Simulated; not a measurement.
# Charge state 0 of Na_i (void) in MgO (Fm-3m)

Aim: the structure, spin and electronic states of Na_i (void) in MgO (Fm-3m) with charge 0. The model is a cell of 54 host atoms with 1 Na put in.

Program: an electronic-structure code. Level of theory: plane-wave PAW DFT, r2SCAN; relaxation and single points of a defect supercell. Results are calculated unless marked as measured.

## 1. Starting point

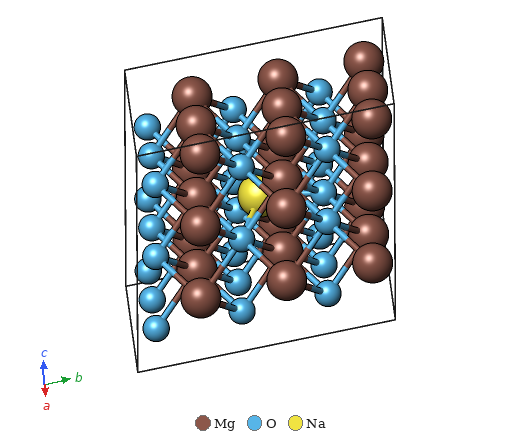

The starting structure, seen slightly off an axis (magnesium brown, oxygen blue, sodium yellow). Bonds to atoms that aren't drawn are left out.

The cell holds 55 atoms: 27 Mg, 27 O and 1 Na. Its edges and angles: a = 8.925 Å, b = 8.925 Å, c = 8.925 Å, α = 60.0°, β = 60.0°, γ = 60.0°. It derives from MgO (space group Fm-3m). Nearest the centre at fractional (0.250, 0.250, 0.917): Na55 at 0.00 Å, Mg25 at 1.82 Å, O2 at 1.82 Å, Mg19 at 1.82 Å, O24 at 1.82 Å, O12 at 1.82 Å, Mg7 at 1.82 Å, Mg29 at 1.82 Å.

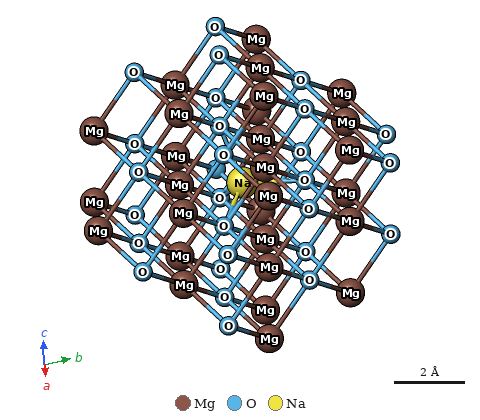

The atoms within 5 Å of the centre.

The host's dielectric constants go in as inputs: 3.24 for the electrons alone, 10.37 with the ions, from a response run on this crystal (DFPT, PBEsol) at that run's own cell.

The cell's shortest repeat is 8.9 Å.

Spin is on, and the cell's moment is fixed at 1 μB.

## 2. Geometry, r2SCAN

Each atom starts 0.05 Å or so off its site in a random direction: a symmetric start keeps its symmetry, and would miss off-centre moves and Jahn–Teller distortions. Forces are taken at one point at (¼, ¼, ¼). The electron count is odd, so at least one spin is unpaired; this run locks the moment at 1 μB.

q0_M1.relax/input.yaml reads:

```yaml
crystal:
  lattice:
    - [0.0, 6.31124291, 6.31124291]
    - [6.31124291, 0.0, 6.31124291]
    - [6.31124291, 6.31124291, 0.0]
  atoms:
    - { symbol: Mg, position: [0.0, 0.0, 0.0] }
    - { symbol: O, position: [0.16666667, 0.16666667, 0.16666667] }
    - { symbol: Mg, position: [0.0, 0.0, 0.33333333] }
    - { symbol: O, position: [0.16666667, 0.16666667, 0.5] }
    - { symbol: Mg, position: [0.0, 0.0, 0.66666667] }
    - { symbol: O, position: [0.16666667, 0.16666667, 0.83333333] }
    - { symbol: Mg, position: [0.0, 0.33333333, 0.0] }
    - { symbol: O, position: [0.16666667, 0.5, 0.16666667] }
    - { symbol: Mg, position: [0.0, 0.33333333, 0.33333333] }
    - { symbol: O, position: [0.16666667, 0.5, 0.5] }
    - { symbol: Mg, position: [0.0, 0.33333333, 0.66666667] }
    - { symbol: O, position: [0.16666667, 0.5, 0.83333333] }
    - { symbol: Mg, position: [0.0, 0.66666667, 0.0] }
    - { symbol: O, position: [0.16666667, 0.83333333, 0.16666667] }
    - { symbol: Mg, position: [0.0, 0.66666667, 0.33333333] }
    - { symbol: O, position: [0.16666667, 0.83333333, 0.5] }
    - { symbol: Mg, position: [0.0, 0.66666667, 0.66666667] }
    - { symbol: O, position: [0.16666667, 0.83333333, 0.83333333] }
    - { symbol: Mg, position: [0.33333333, 0.0, 0.0] }
    - { symbol: O, position: [0.5, 0.16666667, 0.16666667] }
    - { symbol: Mg, position: [0.33333333, 0.0, 0.33333333] }
    - { symbol: O, position: [0.5, 0.16666667, 0.5] }
    - { symbol: Mg, position: [0.33333333, 0.0, 0.66666667] }
    - { symbol: O, position: [0.5, 0.16666667, 0.83333333] }
    - { symbol: Mg, position: [0.33333333, 0.33333333, 0.0] }
    - { symbol: O, position: [0.5, 0.5, 0.16666667] }
    - { symbol: Mg, position: [0.33333333, 0.33333333, 0.33333333] }
    - { symbol: O, position: [0.5, 0.5, 0.5] }
    - { symbol: Mg, position: [0.33333333, 0.33333333, 0.66666667] }
    - { symbol: O, position: [0.5, 0.5, 0.83333333] }
    - { symbol: Mg, position: [0.33333333, 0.66666667, 0.0] }
    - { symbol: O, position: [0.5, 0.83333333, 0.16666667] }
    - { symbol: Mg, position: [0.33333333, 0.66666667, 0.33333333] }
    - { symbol: O, position: [0.5, 0.83333333, 0.5] }
    - { symbol: Mg, position: [0.33333333, 0.66666667, 0.66666667] }
    - { symbol: O, position: [0.5, 0.83333333, 0.83333333] }
    - { symbol: Mg, position: [0.66666667, 0.0, 0.0] }
    - { symbol: O, position: [0.83333333, 0.16666667, 0.16666667] }
    - { symbol: Mg, position: [0.66666667, 0.0, 0.33333333] }
    - { symbol: O, position: [0.83333333, 0.16666667, 0.5] }
    - { symbol: Mg, position: [0.66666667, 0.0, 0.66666667] }
    - { symbol: O, position: [0.83333333, 0.16666667, 0.83333333] }
    - { symbol: Mg, position: [0.66666667, 0.33333333, 0.0] }
    - { symbol: O, position: [0.83333333, 0.5, 0.16666667] }
    - { symbol: Mg, position: [0.66666667, 0.33333333, 0.33333333] }
    - { symbol: O, position: [0.83333333, 0.5, 0.5] }
    - { symbol: Mg, position: [0.66666667, 0.33333333, 0.66666667] }
    - { symbol: O, position: [0.83333333, 0.5, 0.83333333] }
    - { symbol: Mg, position: [0.66666667, 0.66666667, 0.0] }
    - { symbol: O, position: [0.83333333, 0.83333333, 0.16666667] }
    - { symbol: Mg, position: [0.66666667, 0.66666667, 0.33333333] }
    - { symbol: O, position: [0.83333333, 0.83333333, 0.5] }
    - { symbol: Mg, position: [0.66666667, 0.66666667, 0.66666667] }
    - { symbol: O, position: [0.83333333, 0.83333333, 0.83333333] }
    - { symbol: Na, position: [0.25, 0.25, 0.916667] }
  host:
    repeats: [3, 3, 3]
    atoms:
      - { symbol: Mg, position: [0.0, 0.0, 0.0] }
      - { symbol: O, position: [0.5, 0.5, 0.5] }
basis:
  ecutwfc: 500
  xc_grid: 2
hamiltonian:
  xc: r2scan
  pseudopotentials: { kind: paw, paw: { folder: soft_1 } }
kpoints:
  mp_grid: { grid: [1, 1, 1], shift: [0.25, 0.25, 0.25] }
magnetization:
  spin_polarized: true
  initial_magnetization: 1
  spin_locking: { lock_magnetization: hard }
scf:
  occupations: { method: fixed }
  max_iter: 80
output:
  forces: true
  charged_corrections:
    epsilon: 3.24
    static_epsilon: 10.37
    defect_position: [0.25, 0.25, 0.916667]
relax:
  f_tol: 0.02
  max_steps: 80
  random_displacement: { amplitude: 0.05, seed: 6951 }
checkpoint:
  write: "../q0_M1.relax.run"
  compress: false
  write_wavefunctions: true
  write_every: 100000
```

Launch:

```console
$ dft run input.yaml --threads 4 --pin off --max-ram 7536MiB --backend cpu --events-out ev --progress --plain --runs-dir out
```

Numbers of over 12 decimals in the logs are rounded to 6 here.

Output:

```text
[... repeated set-up lines and file paths are left out, and long positions are rounded to six places ...]
Warning: This run holds its total moment fixed (magnetization.spin_locking.lock_magnetization: hard) and mixes its density by anderson or broyden (scf.mixing.algorithm, typed or taken by auto). [...]
Engine: dft, x86_64-unknown-linux-gnu
Pseudopotentials: kind: paw
Pseudopotential: Mg, paw, valence charge 10, recommended cutoff 500 eV (meta_gga), soft_1/Mg.paw
Pseudopotential: O, paw, valence charge 6, recommended cutoff 500 eV (meta_gga), soft_1/O.paw
Pseudopotential: Na, paw, valence charge 9, recommended cutoff 500 eV (meta_gga), soft_1/Na.paw
Functional definition: r2SCAN
  parameter k0 = 0.174
  parameter k1 = 0.065
  parameter a1 = 4.9479
  exchange = r2scan_x(k0 = k0, k1 = k1, a1 = a1)
  correlation = r2scan_c
Crystal: 55 atoms, lattice volume = 502.776 Å³
Basis set: ecut = 500 eV, 12675 PW (Γ), exchange–correlation on 144×144×144 points (8 copies of the dense FFT grid, shifted against one another)
Bands: 276, of which v1, the nominal top of the filled ones, is band 221 counted from 1 (220 counted from 0)
Symmetry: 1 space group operations
k-points: 1
Non-local potential: Mg, projectors of the file, l = 0: 3, l = 1: 2, l = 2: 1
Non-local potential: O, projectors of the file, l = 0: 2, l = 1: 2, l = 2: 1
Non-local potential: Na, projectors of the file, l = 0: 3, l = 1: 2, l = 2: 1
PAW form: soft (Blöchl's): semilocal exchange-correlation on the pseudo side does not see the compensation charge
PAW frozen core: Mg, regenerated for the run's functional (the file was generated under x = pbe(κ = 0.804, μ = 0.219515), c = pbe(β = 0.066725))
PAW frozen core: O, regenerated for the run's functional (the file was generated under x = pbe(κ = 0.804, μ = 0.219515), c = pbe(β = 0.066725))
PAW frozen core: Na, regenerated for the run's functional (the file was generated under x = pbe(κ = 0.804, μ = 0.219515), c = pbe(β = 0.066725))
PAW one-centre angular grid: Mg, 302 points (default); XC on 224 Gauss nodes
PAW one-centre angular grid: O, 302 points (default); XC on 160 Gauss nodes
PAW one-centre angular grid: Na, 302 points (default); XC on 317 of its mesh's 2451 points in the sphere
Initial density: superposition of atomic densities (chi_scale 0.1, normalization cell, long waves kept (reshape's long-wave potential 0.22 eV rms))
Starting moments: Σ|m| = 1 μB on 55 of 55 sites
Initial wavefunctions: pseudopotential atomic-orbital guess
Functional: x = r2scan, c = r2scan; τ floored in thin density (d = 2e-4 eV/Å³)
SCF iter   1: F=—  HF=-68917.972495 eV  |F-HF|=—  |Δ(HF+E_count)|=         —  Δρ=4.26e-2 (↑3.89e-2 ↓4.26e-2)  dr2=2.00e1  dr2_τ=5.16e-1  dr2_m=2.35e-2  M=1.000 μB ∫|m|=1.001 μB  β_m=1.20  ethr=3.10e-3  ⟨swp⟩=5.0  Hψ=1592  notcnv=0  defer=106
preconditioner: auto → Resta (q_TF=auto, 2.669 Å⁻¹)  ε∞=3.1  [insulator: Δε(μ)=1.932 eV  Ē_g=16.589 eV  n_scr=168 (ndim 8)  ℏωp=23.9 eV  f_vac=0.000  ε∞_Penn≈3.1]
spin=Collinear: Resta preconditioning applied to the charge; magnetization (m = ρ↑ − ρ↓) channel mixes plain (no charge-response kernel on spin).
SCF iter   2: F=—  HF=-68923.209958 eV  |F-HF|=—  |Δ(HF+E_count)|=    5.24e0  Δρ=2.86e-2 (↑2.86e-2 ↓2.81e-2)  dr2=1.02e1  dr2_τ=8.66e-2  dr2_m=1.05e-3  M=1.000 μB ∫|m|=1.039 μB  β_m=1.20  ethr=3.10e-3  ⟨swp⟩=2.0  Hψ=821  notcnv=0  defer=103  κ⁻¹=1.0e0(r=1)
SCF iter   3: F=—  HF=-68926.783169 eV  |F-HF|=—  |Δ(HF+E_count)|=    3.57e0  Δρ=9.29e-3 (↑8.63e-3 ↓9.29e-3)  dr2=1.10e0  dr2_τ=2.13e-2  dr2_m=4.07e-3  M=1.000 μB ∫|m|=1.040 μB  β_m=1.20  ethr=2.32e-3  ⟨swp⟩=3.5  Hψ=868  notcnv=0  defer=105  κ⁻¹=8.5e-2(r=2)
SCF iter   4: F=—  HF=-68927.691451 eV  |F-HF|=—  |Δ(HF+E_count)|=   9.08e-1  Δρ=4.66e-3 (↑4.51e-3 ↓4.66e-3)  dr2=1.97e-1  dr2_τ=4.06e-3  dr2_m=9.05e-4  M=1.000 μB ∫|m|=1.033 μB  β_m=1.20  ethr=2.49e-4  ⟨swp⟩=3.0  Hψ=979  notcnv=0  defer=107  κ⁻¹=9.2e-3(r=3)
SCF iter   5: F=—  HF=-68927.803767 eV  |F-HF|=—  |Δ(HF+E_count)|=   1.12e-1  Δρ=1.87e-3 (↑1.87e-3 ↓1.63e-3)  dr2=2.89e-2  dr2_τ=5.15e-4  dr2_m=1.00e-3  M=1.000 μB ∫|m|=1.027 μB  β_m=1.20  ethr=4.46e-5  ⟨swp⟩=2.0  Hψ=903  notcnv=0  defer=107  κ⁻¹=2.5e-3(r=4)
SCF iter   6: F=—  HF=-68927.821560 eV  |F-HF|=—  |Δ(HF+E_count)|=   1.78e-2  Δρ=7.54e-4 (↑6.86e-4 ↓7.54e-4)  dr2=5.63e-3  dr2_τ=1.06e-4  dr2_m=6.32e-5  M=1.000 μB ∫|m|=1.027 μB  β_m=1.20  ethr=6.55e-6  ⟨swp⟩=2.0  Hψ=903  notcnv=0  defer=107  κ⁻¹=5.9e-4(r=5)
SCF iter   7: F=—  HF=-68927.828239 eV  |F-HF|=—  |Δ(HF+E_count)|=   6.68e-3  Δρ=2.81e-4 (↑2.81e-4 ↓2.81e-4)  dr2=5.62e-4  dr2_τ=2.14e-5  dr2_m=1.61e-6  M=1.000 μB ∫|m|=1.028 μB  β_m=1.20  ethr=1.28e-6  ⟨swp⟩=2.0  Hψ=679  notcnv=0  defer=107  κ⁻¹=2.6e-5(r=6)
SCF iter   8: F=—  HF=-68927.829545 eV  |F-HF|=—  |Δ(HF+E_count)|=   1.31e-3  Δρ=1.53e-4 (↑1.53e-4 ↓1.51e-4)  dr2=1.64e-4  dr2_τ=6.84e-6  dr2_m=4.51e-7  M=1.000 μB ∫|m|=1.027 μB  β_m=1.20  ethr=1.27e-7  ⟨swp⟩=2.0  Hψ=862  notcnv=0  defer=107  κ⁻¹=1.0e-5(r=7)
SCF iter   9: F=—  HF=-68927.829976 eV  |F-HF|=—  |Δ(HF+E_count)|=   4.31e-4  Δρ=3.66e-5 (↑3.65e-5 ↓3.66e-5)  dr2=1.33e-5  dr2_τ=2.47e-7  dr2_m=7.89e-8  M=1.000 μB ∫|m|=1.027 μB  β_m=1.20  ethr=3.73e-8  ⟨swp⟩=2.0  Hψ=899  notcnv=0  defer=107  κ⁻¹=6.4e-7(r=8)
SCF iter  10: F=-68927.829991 eV  HF=-68927.829986 eV  |F-HF|=4.29e-6  |Δ(HF+E_count)|=   1.08e-5  Δρ=1.95e-5 (↑1.95e-5 ↓1.92e-5)  dr2=3.64e-6  dr2_τ=7.18e-8  dr2_m=2.53e-8  M=1.000 μB ∫|m|=1.027 μB  ethr=2.27e-9  ⟨swp⟩=3.0  Hψ=1362  notcnv=0
SCF 1 converged in 10 iterations: F = -68927.829991 eV  dr2 = 3.64e-6
  greatest PAW one-centre occupation: 1.007 electrons in one spin orbital (limit 2), on the Na atom at site 54 (counted from 0), in its partial waves of l = 1
relax step   1: F+E_penalty+E_count = -68927.82999061 eV  Δ(F+E_penalty+E_count) = +0.000e0 eV  max|allowed force component| = 4.012e0 eV/Å  Δτ_max = 0.0000 Å  (10 SCF iters, dr2 threshold 1.00e-5 eV, accepted)
[... the SCF cycles and remarks between the steps are left out from here to the last step ...]
relax step   2: F+E_penalty+E_count = -68930.22690987 eV  Δ(F+E_penalty+E_count) = -2.397e0 eV  max|allowed force component| = 2.598e0 eV/Å  Δτ_max = 0.1073 Å  (7 SCF iters, dr2 threshold 1.00e-4 eV, accepted)
relax step   3: F+E_penalty+E_count = -68932.27221289 eV  Δ(F+E_penalty+E_count) = -2.045e0 eV  max|allowed force component| = 3.765e-1 eV/Å  Δτ_max = 0.1807 Å  (8 SCF iters, dr2 threshold 1.00e-4 eV, accepted)
relax step   4: F+E_penalty+E_count = -68932.15228502 eV  Δ(F+E_penalty+E_count) = +1.199e-1 eV  max|allowed force component| = 1.181e0 eV/Å  Δτ_max = 0.1018 Å  (8 SCF iters, dr2 threshold 8.86e-6 eV, rejected (line search))
relax step   5: F+E_penalty+E_count = -68932.31686393 eV  Δ(F+E_penalty+E_count) = -4.465e-2 eV  max|allowed force component| = 1.423e-1 eV/Å  Δτ_max = 0.0509 Å  (10 SCF iters, accepted)
relax step   6: F+E_penalty+E_count = -68932.32267468 eV  Δ(F+E_penalty+E_count) = -5.811e-3 eV  max|allowed force component| = 2.570e-2 eV/Å  Δτ_max = 0.0110 Å  (6 SCF iters, dr2 threshold 1.26e-6 eV, accepted)
SCF iter   1: F=—  HF=-68932.322219 eV  |F-HF|=—  |Δ(HF+E_count)|=         —  Δρ=6.65e-5 (↑6.40e-5 ↓6.65e-5)  dr2=4.62e-5  dr2_τ=1.63e-4  dr2_m=2.18e-7  M=1.000 μB ∫|m|=1.026 μB  β_m=1.20  ethr=1.46e-7  ⟨swp⟩=4.0  Hψ=1147  notcnv=0  defer=107
SCF iter   2: F=—  HF=-68932.322799 eV  |F-HF|=—  |Δ(HF+E_count)|=   5.79e-4  Δρ=4.55e-5 (↑4.55e-5 ↓4.54e-5)  dr2=2.25e-5  dr2_τ=5.82e-7  dr2_m=4.04e-9  M=1.000 μB ∫|m|=1.026 μB  β_m=1.20  ethr=1.05e-8  ⟨swp⟩=2.0  Hψ=977  notcnv=0  defer=99  κ⁻¹=1.0e0(r=1)
SCF iter   3: F=—  HF=-68932.322801 eV  |F-HF|=—  |Δ(HF+E_count)|=   1.67e-6  Δρ=2.49e-5 (↑2.46e-5 ↓2.49e-5)  dr2=6.60e-6  dr2_τ=1.71e-7  dr2_m=3.93e-9  M=1.000 μB ∫|m|=1.026 μB  β_m=1.20  ethr=5.10e-9  ⟨swp⟩=2.0  Hψ=802  notcnv=0  defer=100  κ⁻¹=3.2e-2(r=2)
SCF iter   4: F=—  HF=-68932.322803 eV  |F-HF|=—  |Δ(HF+E_count)|=   1.96e-6  Δρ=6.77e-6 (↑6.46e-6 ↓6.77e-6)  dr2=5.53e-7  dr2_τ=9.22e-9  dr2_m=1.68e-9  M=1.000 μB ∫|m|=1.026 μB  β_m=1.20  ethr=1.50e-9  ⟨swp⟩=2.0  Hψ=899  notcnv=0  defer=100  κ⁻¹=1.3e-3(r=3)
SCF iter   5: F=—  HF=-68932.322803 eV  |F-HF|=—  |Δ(HF+E_count)|=   1.44e-7  Δρ=2.58e-6 (↑2.58e-6 ↓2.20e-6)  dr2=6.07e-8  dr2_τ=1.49e-9  dr2_m=1.61e-9  M=1.000 μB ∫|m|=1.026 μB  β_m=1.20  ethr=2.27e-11  ⟨swp⟩=2.5  Hψ=1787  notcnv=0  κ⁻¹=2.3e-4(r=4)
SCF iter   6: F=-68932.322803 eV  HF=-68932.322803 eV  |F-HF|=1.00e-8  |Δ(HF+E_count)|=   1.64e-8  Δρ=1.70e-6 (↑1.54e-6 ↓1.70e-6)  dr2=2.90e-8  dr2_τ=6.96e-10  dr2_m=1.65e-10  M=1.000 μB ∫|m|=1.026 μB  ethr=1.38e-11  ⟨swp⟩=3.0  Hψ=1171  notcnv=0
SCF 7 converged in 6 iterations: F = -68932.322803 eV  dr2 = 2.90e-8
relax step   7: F+E_penalty+E_count = -68932.32280272 eV  Δ(F+E_penalty+E_count) = -1.280e-4 eV  max|allowed force component| = 3.099e-3 eV/Å  Δτ_max = 0.0028 Å  (6 SCF iters, accepted)
NSCF: frozen V_eff on 1 k-points
the band table was solved once a step of the walk had ended and its energy, with any forces and stress, was formed, with the checks that follow a solve (2269 applications of the Hamiltonian). They found nothing against the state; [...]
iter 1 solved again at ethr=6.58e-12 eV; its pass at ethr=3.10e-3 eV (dr2=2.90e-8 eV) is discarded
SCF iter   1: F=—  HF=-68932.322803 eV  |F-HF|=—  |Δ(HF+E_count)|=         —  Δρ=1.69e-6 (↑1.54e-6 ↓1.69e-6)  dr2=2.90e-8  dr2_τ=6.97e-10  dr2_m=1.65e-10  M=1.000 μB ∫|m|=1.026 μB  β_m=1.20  ethr=6.58e-12  ⟨swp⟩=1.0  Hψ=1536  notcnv=0
SCF iter   2: F=-68932.322803 eV  HF=-68932.322803 eV  |F-HF|=6.36e-9  |Δ(HF+E_count)|=   6.27e-9  Δρ=1.21e-6 (↑1.21e-6 ↓1.18e-6)  dr2=1.66e-8  dr2_τ=3.84e-10  dr2_m=7.59e-12  M=1.000 μB ∫|m|=1.026 μB  ethr=6.57e-12  ⟨swp⟩=2.5  Hψ=1002  notcnv=0
SCF 8 converged in 2 iterations: F = -68932.322803 eV  dr2 = 1.66e-8
NSCF: frozen V_eff on 1 k-points
the band table was solved once a step of the walk had ended and its energy, with any forces and stress, was formed, with the checks that follow a solve (1595 applications of the Hamiltonian). They found nothing against the state; [...]
SCF converged after 2 iterations
Stability not checked: this state was not tested for a lower state beside it, because the mixer in use, unlike msr1, does not test its closes by its own steps (another_mixer; see scf.mixing.algorithm and scf.lower_state_search)
Magnetization: 1.0000 μB (221.0000 up, 220.0000 down)
Absolute magnetization: 1.0263 μB (∫|ρ↑−ρ↓|, with the PAW one-centre terms)
Spin contamination: 0.0002 ħ² per cell (⟨S²⟩ above its minimum at these occupations)
Per-site moments (μB) at R_I (Å): [(0.00447358, 0.842368), (0.012155, 0.804792), (0.00448441, 0.842517), [... 52 left out ...]
Free energy (F): -68932.322803 eV
Harris-Foulkes:  -68932.322803 eV  (|F-HF|=6.36e-9)
Internal energy: -68932.322803 eV  (E = F + TS)
E sigma→0 (E₀):  -68932.322803 eV
Fermi energy:    13.920080 (↑ 13.920080, ↓ 7.922645) eV
--- Per-component energies (eV) ---
  E_band       = -8500.133773
  E_kinetic    = 6747.251112
  E_local      = -46735.226868  (includes V_loc(G=0)·N_el)
  E_nonlocal   = 6946.937902
  E_hartree    = 15543.684025
  E_xc         = -2709.735816
  E_vxc        = -3904.841351  (∫ρ·V_xc dr)
  E_paw        = -12965.435960  (= ΣΔE_a)
  E_vpaw       = -2891.201795  (= ΣTr[D̂ρ^β])
  E_aug_tail   = 0.007501  (compensation charges beyond the density's cutoff)
  E_vtau       = 249.571392  (kinetic-family band-sum trace: ∫τ·v_τ [+ j·A + Jᵃ·Aᵃ] dr)
  E_ewald      = -35758.208404
  E_core_change = -1.596295  (= ΣΔE_core)
  E_smearing   = -0.000000  (= −TS)
  E_closure    = -0.000000  (closes the sum)
  Σ components = -68932.322803   (vs F -68932.322803, Δ=0.00e0)
--- Forces (eV/Å), atoms counted from 1 ---
  atom   1  Mg     0.00024295     0.00075979    -0.00138847
  atom   2  O      0.00016495     0.00249731    -0.00006158
  [... 3 atoms left out ...]
  atom   6  O     -0.00320210    -0.00061367    -0.00152915
  atom   7  Mg     0.00079967    -0.00071460    -0.00110402
  atom   8  O     -0.00075783    -0.00029438    -0.00075722
  [... 3 atoms left out ...]
  atom  12  O      0.00184176    -0.00109177     0.00261604
  [... 6 atoms left out ...]
  atom  19  Mg     0.00006362     0.00028605    -0.00121142
  [... 4 atoms left out ...]
  atom  24  O      0.00054991    -0.00020770    -0.00130788
  atom  25  Mg    -0.00028177    -0.00142458    -0.00088272
  [... 3 atoms left out ...]
  atom  29  Mg    -0.00033472    -0.00148972     0.00132777
  [... 25 atoms left out ...]
  atom  55  Na    -0.00183267     0.00253809     0.00092180
  max |Σ_I F_I| component: 1.08e-2 eV/Å
--- Band table (eV) ---
  k-point 0 ↑: bands = ["-67.7259", "-67.7151", "-67.7145", "-67.7141", [... 268 left out ...] "21.5218", "21.5621", "21.6819", "21.6946"]
  k-point 0 ↓: bands = ["-67.7188", "-67.7077", "-67.7072", "-67.7068", [... 268 left out ...] "21.5943", "21.6373", "21.7593", "21.7636"]
--- Relaxed structure (7 steps of the walk, 6 accepted, 0 SCFs on fresh bases) ---
  F+E_penalty+E_count = -68932.32280272 eV   max|allowed force component| = 3.099e-3 eV/Å
  atoms:
    - { symbol: Mg, position: [-0.000652, -0.001295, -0.001213] }
    - { symbol: O, position: [0.160997, 0.160394, 0.184563] }
    [... 3 atoms left out ...]
    - { symbol: O, position: [0.160959, 0.160366, 0.827400] }
    - { symbol: Mg, position: [-0.042960, 0.347280, 0.014323] }
    - { symbol: O, position: [0.166410, 0.501722, 0.168788] }
    [... 3 atoms left out ...]
    - { symbol: O, position: [0.161021, 0.517457, 0.827452] }
    [... 6 atoms left out ...]
    - { symbol: Mg, position: [0.347944, -0.043663, 0.014343] }
    [... 4 atoms left out ...]
    - { symbol: O, position: [0.518151, 0.160393, 0.827430] }
    - { symbol: Mg, position: [0.348155, 0.347487, 0.014558] }
    [... 3 atoms left out ...]
    - { symbol: Mg, position: [0.347918, 0.347263, 0.623457] }
    [... 25 atoms left out ...]
    - { symbol: Na, position: [0.250409, 0.249733, 0.916846] }
```

Run time: 3.3 min. Hardware: 4 threads of Intel Xeon Platinum 8259CL at 2.50GHz (Skylake/Cascade Lake), shared host; peak memory 2.5 GiB; 13 min of CPU time.

[end of part 1 of 2]

[Logs are printed without paths, hosts, clocks, repeated set-up lines and the standing remarks that a program may print on its own settings, such as how far it seeks lower states.]

[Hosts, paths, dates, database ids (printed as entryN), source tags and the programs' standing remarks are cut or masked in the printed files.]

[A defect's name tells the site on which it was built; relaxed atoms can leave that site.]

[For some hosts the program warned that the k-mesh of the response run may be too coarse for force constants and the static dielectric constant; such warnings are not shown here.]
